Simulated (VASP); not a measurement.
# Lattice of TiNCl across functionals and dispersion corrections

Aim: relax TiNCl at several levels and hold each cell against experiment. The levels: LDA, PBEsol, r2SCAN, r2SCAN + rVV10, BLYP + D3(BJ), AM05 and optB88-vdW. The start is a cell from a database of measured crystal structures.

Calculated with VASP 6.6.1; LDA; plane waves and PAW (Ti_sv, N, Cl), in the first sound run; inputs show where later runs differ.

Experimental background.

“mu-PES Studies on TiNCl and Quasi-two-dimensional Superconductor Na-intercalated TiNCl” (2019, arxiv:1908.10978) reports for TiNCl, alpha form, FeOCl-type, by diffraction, Rietveld refinement (pristine microcrystals): lattice constant a 3.9373 ± 0.0001 Å; lattice constant b 3.2554 ± 0.0001 Å; lattice constant c (c, stacking direction) 7.7997 ± 0.0003 Å.

Report form: the programs' logs are mostly left out.

### Step 1. The structure

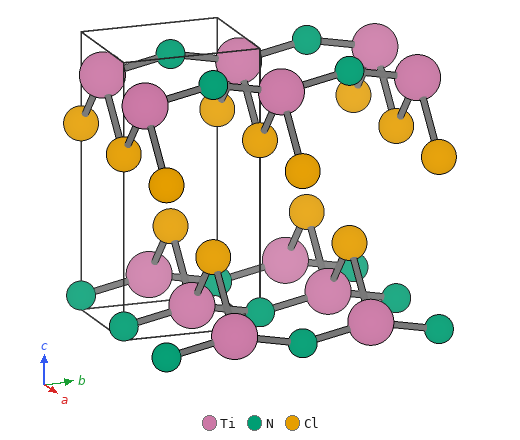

The starting structure, seen slightly off an axis (titanium pink, nitrogen teal, chlorine orange). 2×2×1 cells are drawn. Some periodic images of atoms are drawn too.

Structure file:

```xyz
6
Lattice="3.2580 0.0000 0.0000 0.0000 3.9370 0.0000 0.0000 0.0000 7.8030" Properties=species:S:1:pos:R:3 pbc="T T T"
Ti    0.0000    1.9685    0.7803
Ti    1.6290    0.0000    7.0227
N     1.6290    1.9685    7.4128
N     0.0000    0.0000    0.3901
Cl    1.6290    1.9685    2.5750
Cl    0.0000    0.0000    5.2280
```

### Step 2. Relaxation with LDA

Properties are meant for the cell that this level of theory prefers, so cell and atoms are relaxed first (ISIF = 3) until forces and stress are small; EDIFFG sets the threshold. LDA, the lowest rung, knows the local density alone.

INCAR reads:

```
SYSTEM = TiNCl
PREC = Accurate
ENCUT = 560
EDIFF = 1E-06
NELM = 100
ISMEAR = -1
SIGMA = 0.05
LREAL = .FALSE.
ALGO = Normal
GGA = CA
NBANDS = 30
LASPH = .TRUE.
LORBIT = 11
LWAVE = .FALSE.
LCHARG = .FALSE.
KPAR = 4
IBRION = 2
NSW = 60
ISIF = 3
EDIFFG = -0.01
```

POSCAR reads:

```
TiNCl
1.0
    3.2580000000      0.0000000000      0.0000000000
    0.0000000000      3.9370000000      0.0000000000
    0.0000000000      0.0000000000      7.8030000000
Ti N Cl
2 2 2
Direct
    0.0000000000      0.5000000000      0.1000000000
    0.5000000000      0.0000000000      0.9000000000
    0.5000000000      0.5000000000      0.9500000000
    0.0000000000      0.0000000000      0.0500000000
    0.5000000000      0.5000000000      0.3300000000
    0.0000000000      0.0000000000      0.6700000000
```

KPOINTS reads:

```
Automatic mesh
0
Gamma
7 6 3
0 0 0
```

The projector-augmented-wave data sets are Ti_sv, N and Cl (PBE family, release 64).

On the command line:

```bash
mpirun -np 4 vasp_std
```

Run time: 3.8 min. Hardware: 4 MPI ranks of AMD EPYC 9R45, shared host; peak memory 0.93 GiB.

This run has no spin polarisation, although Ti can carry a moment. The gap is read on the k-mesh alone, so it is an upper bound where the band edges lie off the mesh. The bonds form layers, held to each other by dispersion, which LDA lacks; its overbinding stands in for it by accident. The PAW data sets were made with PBE, though LDA sets exist; this is a small mismatch. The run keeps the 8 symmetry operations of its start, so it cannot find a distortion of lower symmetry.

Step by step (22 of 29):

```
step  energy less that of the first step (eV)  largest force (eV/Å)  pressure (GPa)  volume (Å³)
   1                                   0.0000                0.7494           -4.74       100.09
   2                                   0.0397                0.9901            7.04        93.10
   4                                  -0.0664                0.1263            0.12        96.84
   5                                  -0.0675                0.0598           -0.06        96.88
   6                                  -0.0675                0.0708           -0.09        96.88
   8                                  -0.0684                0.0334           -0.28        96.70
   9                                  -0.0689                0.0413           -0.15        96.50
  10                                  -0.0698                0.0651            0.24        95.92
  12                                  -0.0700                0.0805            0.47        95.57
  13                                  -0.0704                0.0747            0.43        95.51
  14                                  -0.0714                0.0574            0.34        95.30
  16                                  -0.0717                0.1481           -0.15        94.07
  17                                  -0.0728                0.0849            0.11        94.62
  18                                  -0.0733                0.0740            0.00        94.61
  20                                  -0.0735                0.0464           -0.35        94.54
  21                                  -0.0737                0.0500           -0.19        94.57
  22                                  -0.0740                0.0196           -0.02        94.42
  24                                  -0.0739                0.0456            0.17        94.28
  25                                  -0.0740                0.0245            0.09        94.36
  26                                  -0.0740                0.0225            0.09        94.37
  28                                  -0.0741                0.0373           -0.01        94.37
  29                                  -0.0742                0.0037           -0.04        94.36
```

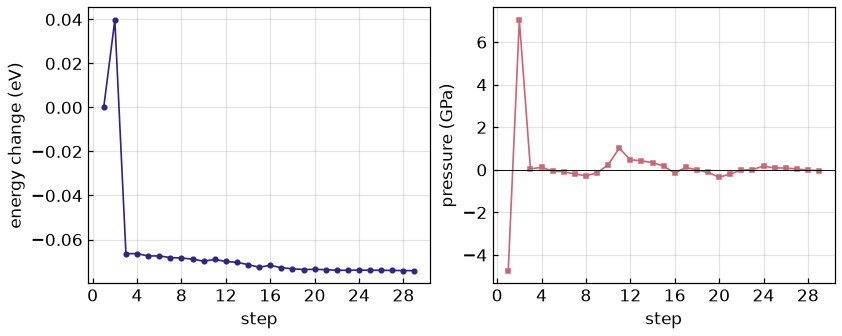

Energy and pressure along the relaxation.

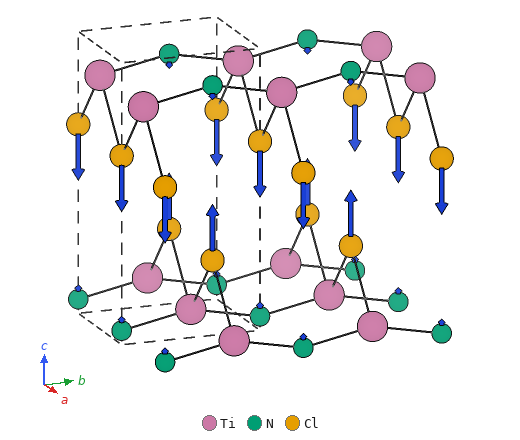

Displacements in the relaxation, exaggerated, measured against the changing cell; the longest in the cell stands for 0.07 Å. 2×2×1 cells are drawn. Some periodic images of atoms are drawn too.

```
conventional cell, symmetrised  before  after  change
                         a (Å)   3.258  3.209  -1.5 %
                         b (Å)   3.937  3.896  -1.0 %
                         c (Å)   7.803  7.546  -3.3 %
              volume (Å³/atom)   16.68  15.73  -5.7 %
```

The atoms that moved most (Å, as changes of fractional coordinates times the final cell):

```
atom     dx     dy      dz  length
 Cl6  0.000  0.000  -0.072   0.072
 Cl5  0.000  0.000   0.072   0.072
  N4  0.000  0.000   0.010   0.010
  N3  0.000  0.000  -0.010   0.010
```

Final coordinates:

```
Ti N Cl
1.0
     3.20945    0.00000    0.00000
     0.00000    3.89624    0.00000
     0.00000    0.00000    7.54558
Ti N Cl
2 2 2
Cartesian
  0.0000 1.9481 0.7568
  1.6047 0.0000 6.7888
  1.6047 1.9481 7.1579
  0.0000 0.0000 0.3877
  1.6047 1.9481 2.5621
  0.0000 0.0000 4.9835
```

Numbers from this step:

```yaml
electrons: 48
bands: 30
irreducible_k_points: 32
symmetry_operations: 8
free_energy_toten: -49.90 eV
energy_at_zero_smearing: -49.90 eV
fermi_energy: 4.402 eV
pressure: -0.03821 GPa
metallic: no
valence_top_at_k: 0, 0, 0
conduction_bottom_at_k: 0, 0, 0
least_direct_gap_at_k: 0, 0, 0
scf_cycles_over_all_ionic_steps: 221
gap_on_the_k_mesh: 0.4658 eV
least_direct_gap_on_the_k_mesh: 0.4658 eV
```

It ends with a largest force of 0.004 eV/Å and a pressure of -0.04 GPa. The volume lies -5.7 % from that of the database's start, which holds the thermal and zero-point expansion of its experiment. LDA is known to overbind. The conventional cell has a = 3.209, b = 3.896 and c = 7.546 Å.

### Step 3. Relaxation with PBEsol

This step: PBEsol; plane waves and PAW (Ti_sv, N, Cl) (VASP 6.6.1).

PBEsol restores the gradient expansion of exchange and is tuned for the cells of solids.

INCAR, as its differences from that of step 2:

```diff
@@ -9,3 +9,3 @@
 ALGO = Normal
-GGA = CA
+GGA = PS
 NBANDS = 30
```

POSCAR is that of step 2.

KPOINTS is that of step 2.

On the command line:

```bash
mpirun -np 4 vasp_std
```

Elapsed: 3 min, on 4 MPI ranks; peak memory 1.1 GiB; 12 min of CPU time.

The bonds form layers, held to each other by dispersion, which PBEsol lacks, so the spacing between them is unreliable. The PAW data sets were made with PBE, which is usual practice but a small mismatch for other functionals.

Relaxation path:

```
step  energy less that of the first step (eV)  largest force (eV/Å)  pressure (GPa)  volume (Å³)
   1                                   0.0000                0.6396           -1.48       100.09
   2                                  -0.0020                0.4955            2.37        97.87
   3                                  -0.0195                0.0656            0.43        98.93
   4                                  -0.0209                0.0793           -0.05        99.42
   5                                  -0.0209                0.0797           -0.07        99.42
   6                                  -0.0213                0.0550            0.03        99.47
   7                                  -0.0214                0.0387            0.10        99.51
   8                                  -0.0218                0.0362            0.11        99.61
   9                                  -0.0228                0.0266            0.10        99.92
  10                                  -0.0244                0.0425            0.07       100.54
  11                                  -0.0255                0.0776            0.04       101.77
  12                                  -0.0266                0.0636            0.06       102.04
  13                                  -0.0267                0.0692            0.05       102.20
  14                                  -0.0272                0.0565            0.02       102.41
  15                                  -0.0276                0.0309           -0.05       102.82
  16                                  -0.0279                0.0163            0.07       102.87
  17                                  -0.0280                0.0236            0.14       102.90
  18                                  -0.0281                0.0169            0.00       103.12
  19                                  -0.0281                0.0174           -0.01       103.09
  20                                  -0.0281                0.0178            0.01       103.07
  21                                  -0.0281                0.0063            0.01       103.06
```

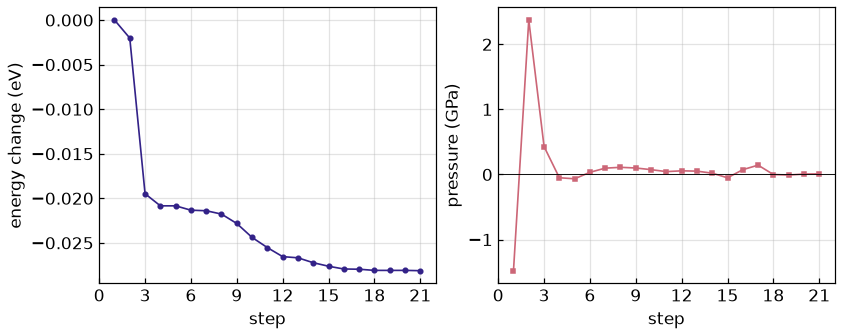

Energy and pressure along the relaxation.

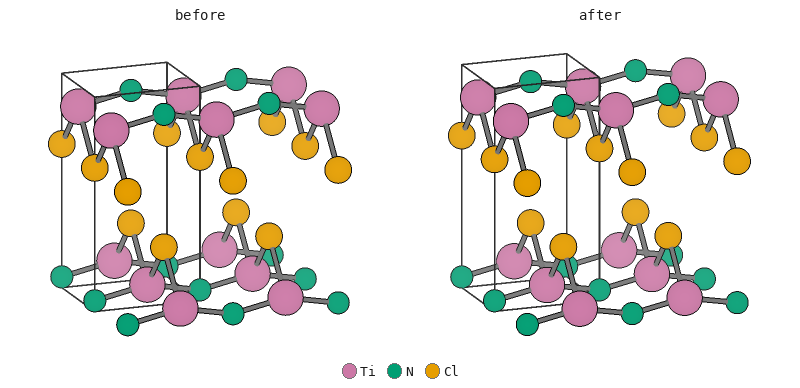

The structure before and after the relaxation, drawn at the same scale.

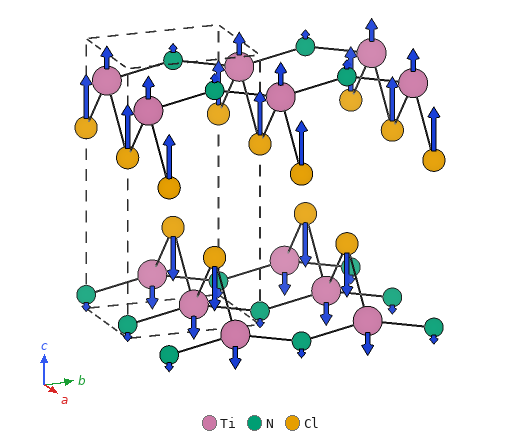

Displacements in the relaxation, exaggerated, measured against the changing cell; the longest in the cell stands for 0.09 Å. 2×2×1 cells are drawn. Some periodic images of atoms are drawn too.

```
conventional cell, symmetrised  before  after  change
                         a (Å)   3.258  3.235  -0.7 %
                         b (Å)   3.937  3.926  -0.3 %
                         c (Å)   7.803  8.116  +4.0 %
              volume (Å³/atom)   16.68  17.18  +3.0 %
```

The atoms that moved most (Å, as changes of fractional coordinates times the final cell):

```
atom     dx     dy      dz  length
 Cl5  0.000  0.000  -0.095   0.095
 Cl6  0.000  0.000   0.095   0.095
 Ti2  0.000  0.000   0.050   0.050
 Ti1  0.000  0.000  -0.050   0.050
  N3  0.000  0.000   0.020   0.020
  N4  0.000  0.000  -0.020   0.020
```

The relaxed structure:

```
Ti N Cl
1.0
     3.23469    0.00000    0.00000
     0.00000    3.92560    0.00000
     0.00000    0.00000    8.11626
Ti N Cl
2 2 2
Direct
  0.00000 0.50000 0.09388
  0.50000 0.00000 0.90612
  0.50000 0.50000 0.95248
  0.00000 0.00000 0.04752
  0.50000 0.50000 0.31834
  0.00000 0.00000 0.68166
```

Numbers from this step:

```yaml
free_energy_toten: -47.65 eV
energy_at_zero_smearing: -47.65 eV
fermi_energy: 3.703 eV
pressure: 0.008481 GPa
scf_cycles_over_all_ionic_steps: 159
gap_on_the_k_mesh: 0.5166 eV
least_direct_gap_on_the_k_mesh: 0.5166 eV
```

It ends at 17.18 Å³/atom, +3.0 % from the start, with 0.01 GPa left. The conventional cell has a = 3.235, b = 3.926 and c = 8.116 Å.

### Step 4. Relaxation with r2SCAN

This step: r2SCAN; plane waves and PAW (Ti_sv, N, Cl) (VASP 6.6.1).

r2SCAN adds the kinetic-energy density, costs more than a GGA and is run with LASPH.

INCAR, as its differences from that of step 3:

```diff
@@ -9,5 +9,5 @@
 ALGO = Normal
-GGA = PS
+METAGGA = R2SCAN
+LASPH = .TRUE.
 NBANDS = 30
-LASPH = .TRUE.
 LORBIT = 11
```

POSCAR is that of step 3.

KPOINTS is that of step 3.

On the command line:

```bash
mpirun -np 4 vasp_std
```

Run time: 13 min. Hardware: 4 MPI ranks; peak memory 1.1 GiB; 54 min of CPU time.

The bonds form layers, held to each other by dispersion, which r2SCAN holds only at short range, so the spacing between them may come out too wide.

Relaxation path (22 of 25):

```
step  energy less that of the first step (eV)  largest force (eV/Å)  pressure (GPa)  volume (Å³)
   1                                   0.0000                0.4496            1.04       100.09
   2                                  -0.0080                0.2957           -0.72       101.67
   3                                  -0.0143                0.1490           -0.05       101.03
   4                                  -0.0162                0.0587            0.19       101.06
   6                                  -0.0172                0.0517           -0.09       101.53
   7                                  -0.0172                0.0516           -0.20       101.66
   8                                  -0.0181                0.0505           -0.15       101.78
   9                                  -0.0191                0.0474           -0.01       102.12
  10                                  -0.0196                0.0397            0.08       102.15
  11                                  -0.0204                0.0414            0.39       102.25
  12                                  -0.0206                0.0319            0.32       102.35
  14                                  -0.0211                0.0557           -0.40       103.30
  15                                  -0.0213                0.0393           -0.16       102.97
  16                                  -0.0215                0.0283           -0.13       103.05
  17                                  -0.0217                0.0364           -0.09       103.31
  18                                  -0.0218                0.0222            0.02       103.25
  19                                  -0.0218                0.0147            0.08       103.21
  20                                  -0.0219                0.0113            0.09       103.25
  22                                  -0.0220                0.0122           -0.01       103.42
  23                                  -0.0220                0.0118            0.00       103.42
  24                                  -0.0220                0.0107            0.01       103.44
  25                                  -0.0220                0.0088            0.03       103.47
```

```
conventional cell, symmetrised  before  after  change
                         a (Å)   3.258  3.263  +0.2 %
                         b (Å)   3.937  3.937  +0.0 %
                         c (Å)   7.803  8.053  +3.2 %
              volume (Å³/atom)   16.68  17.25  +3.4 %
```

The atoms that moved most (Å, as changes of fractional coordinates times the final cell):

```
atom     dx     dy      dz  length
 Cl6  0.000  0.000   0.049   0.049
 Cl5  0.000  0.000  -0.049   0.049
  N3  0.000  0.000   0.030   0.030
  N4  0.000  0.000  -0.030   0.030
 Ti1  0.000  0.000  -0.029   0.029
 Ti2  0.000  0.000   0.029   0.029
```

The relaxed structure:

```xyz
6
Lattice="3.2632 0.0000 0.0000 0.0000 3.9373 0.0000 0.0000 0.0000 8.0535" Properties=species:S:1:pos:R:3 pbc="T T T"
Ti    0.0000    1.9687    0.7767
Ti    1.6316    0.0000    7.2768
N     1.6316    1.9687    7.6809
N     0.0000    0.0000    0.3726
Cl    1.6316    1.9687    2.6082
Cl    0.0000    0.0000    5.4452
```

It ends at 17.25 Å³/atom, +3.4 % from the start, with 0.03 GPa left. The conventional cell has a = 3.263, b = 3.937 and c = 8.053 Å.

### Step 5. Relaxation with r2SCAN + rVV10

This step: r2SCAN with rVV10; plane waves and PAW (Ti_sv, N, Cl) (VASP 6.6.1).

LUSE_VDW switches on a nonlocal correlation term for dispersion.

INCAR, as its differences from that of step 4:

```diff
@@ -10,2 +10,6 @@
 METAGGA = R2SCAN
+LUSE_VDW = .TRUE.
+IVDW_NL = 2
+BPARAM = 11.95
+CPARAM = 0.0093
 LASPH = .TRUE.
```

POSCAR is that of step 4.

KPOINTS is that of step 4.

On the command line:

```bash
mpirun -np 4 vasp_std
```

It took 18 min on 4 MPI ranks; peak memory 1.8 GiB; 72 min of CPU time.

Step by step (22 of 23):

```
step  energy less that of the first step (eV)  largest force (eV/Å)  pressure (GPa)  volume (Å³)
   1                                   0.0000                0.4479            0.14       100.09
   2                                  -0.0053                0.3777            0.11       100.29
   3                                  -0.0115                0.0831            0.09       100.21
   4                                  -0.0124                0.0414           -0.07       100.34
   5                                  -0.0124                0.0261           -0.13       100.39
   6                                  -0.0127                0.0271            0.05       100.23
   7                                  -0.0127                0.0328            0.12       100.16
   8                                  -0.0129                0.0280            0.08       100.16
   9                                  -0.0130                0.0153           -0.04       100.15
  10                                  -0.0130                0.0144           -0.02       100.15
  11                                  -0.0130                0.0168           -0.01       100.15
  13                                  -0.0131                0.0116           -0.06       100.10
  14                                  -0.0132                0.0200           -0.14       100.03
  15                                  -0.0132                0.0206           -0.12       100.00
  16                                  -0.0132                0.0236           -0.08        99.93
  17                                  -0.0133                0.0291           -0.01        99.79
  18                                  -0.0133                0.0401            0.14        99.51
  19                                  -0.0133                0.0329            0.07        99.69
  20                                  -0.0133                0.0312            0.05        99.73
  21                                  -0.0133                0.0303            0.02        99.76
  22                                  -0.0133                0.0246           -0.01        99.75
  23                                  -0.0134                0.0092           -0.05        99.70
```

```
conventional cell, symmetrised  before  after  change
                         a (Å)   3.258  3.257  -0.0 %
                         b (Å)   3.937  3.930  -0.2 %
                         c (Å)   7.803  7.790  -0.2 %
              volume (Å³/atom)   16.68  16.62  -0.4 %
```

The atoms that moved most (Å, as changes of fractional coordinates times the final cell):

```
atom     dx     dy      dz  length
 Cl6  0.000  0.000  -0.032   0.032
 Cl5  0.000  0.000   0.032   0.032
  N3  0.000  0.000   0.012   0.012
  N4  0.000  0.000  -0.012   0.012
```

Final coordinates:

```xyz
6
Lattice="3.2571 0.0000 0.0000 0.0000 3.9297 0.0000 0.0000 0.0000 7.7898" Properties=species:S:1:pos:R:3 pbc="T T T"
Ti    0.0000    1.9648    0.7757
Ti    1.6285    0.0000    7.0141
N     1.6285    1.9648    7.4119
N     0.0000    0.0000    0.3779
Cl    1.6285    1.9648    2.6026
Cl    0.0000    0.0000    5.1873
```

It ends at 16.62 Å³/atom, -0.4 % from the start, with -0.05 GPa left. The conventional cell has a = 3.257, b = 3.930 and c = 7.790 Å. Against plain r2SCAN, the dispersion term moves a by -0.2 %, b by -0.2 % and c by -3.3 %.

### Step 6. Relaxation with BLYP + D3(BJ)

This step: BLYP with D3(BJ); plane waves and PAW (Ti_sv, N, Cl) (VASP 6.6.1).

BLYP comes from molecular chemistry and underbinds dense solids. A dispersion term adds the long-range attraction that semilocal functionals lack. D3 with Becke-Johnson damping keeps a finite attraction at short range.

INCAR reads:

```
SYSTEM = TiNCl
PREC = Accurate
ENCUT = 560
EDIFF = 1E-06
NELM = 100
ISMEAR = -1
SIGMA = 0.05
LREAL = .FALSE.
ALGO = Normal
GGA = B5
ALDAX = 1
AGGAX = 1
AGGAC = 1
ALDAC = 0
IVDW = 12
VDW_S6 = 1
VDW_S8 = 2.6996
VDW_A1 = 0.4298
VDW_A2 = 4.2359
NBANDS = 30
LASPH = .TRUE.
LORBIT = 11
LWAVE = .FALSE.
LCHARG = .FALSE.
KPAR = 4
IBRION = 2
NSW = 60
ISIF = 3
EDIFFG = -0.01
```

POSCAR is that of step 5.

KPOINTS is that of step 5.

On the command line:

```bash
mpirun -np 4 vasp_std
```

Run time: 6.8 min. Hardware: 4 MPI ranks; peak memory 1.1 GiB; 27 min of CPU time.

It ends at 16.09 Å³/atom, -3.5 % from the start, with -0.02 GPa left. The conventional cell has a = 3.264, b = 3.928 and c = 7.530 Å.

(Part 1 of 2 ends here.)

[Lines on the potential files, build, host, timing and source positions are cut from VASP's logs without a mark.]

[Logs are printed without paths, hosts, clocks, repeated set-up lines and the standing remarks that a program may print on its own settings, such as how far it seeks lower states.]

[Hosts, paths, dates, database ids (printed as entryN), source tags and the programs' standing remarks are cut or masked in the printed files.]

[A measured line is paired with the nearest computed mode of its activity, which favours agreement.]

[In band tables of VASP the shares of atoms and orbitals are scaled to a sum of 1 inside the atoms' spheres.]
